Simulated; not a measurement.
# S vacancy in Li₉S₃N: how the atoms around it move

An S vacancy in Li₉S₃N, a crystal with space group Pm3̄m: charge state −1, in a supercell of 51 atoms whose total spin moment was set to 1 μB. The atoms were relaxed with PBEsol.

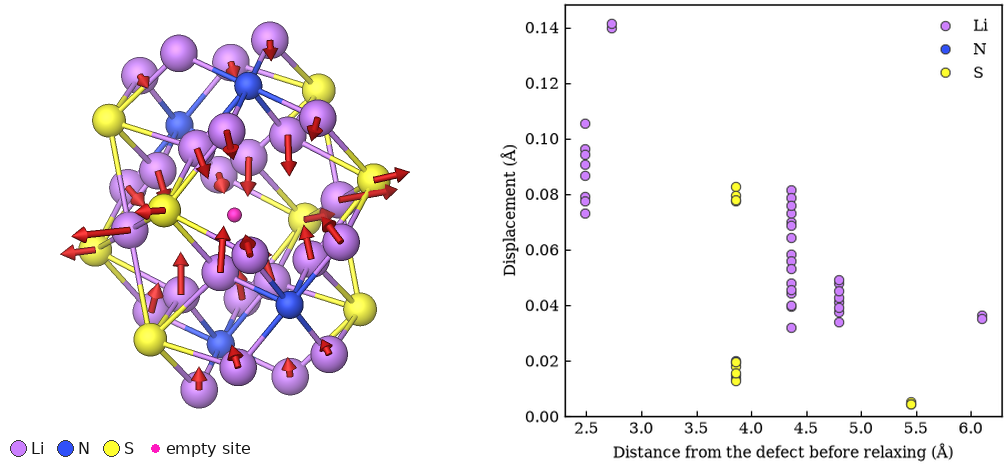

Left: the surroundings of the defect before relaxing, with arrows 11 times as long as the displacements. Right: how far each atom moves.

The nearest neighbours of the empty site are ten Li. Some of them move toward it and others away: Li from 2.48–2.73 Å to 2.41–2.87 Å. The largest displacement is 0.14 Å; beyond 4.7 Å, half the shortest distance between a defect and its periodic image, no atom moves by more than 0.05 Å.

Cost of the run (relaxation of atoms, PBEsol, spin-polarised, Li36S11N4, 51 atoms, charge -1, k-mesh 1×1×1, cutoff 420 eV): 1.8 min of wall time on 2 threads of Arm Neoverse V2, shared host.
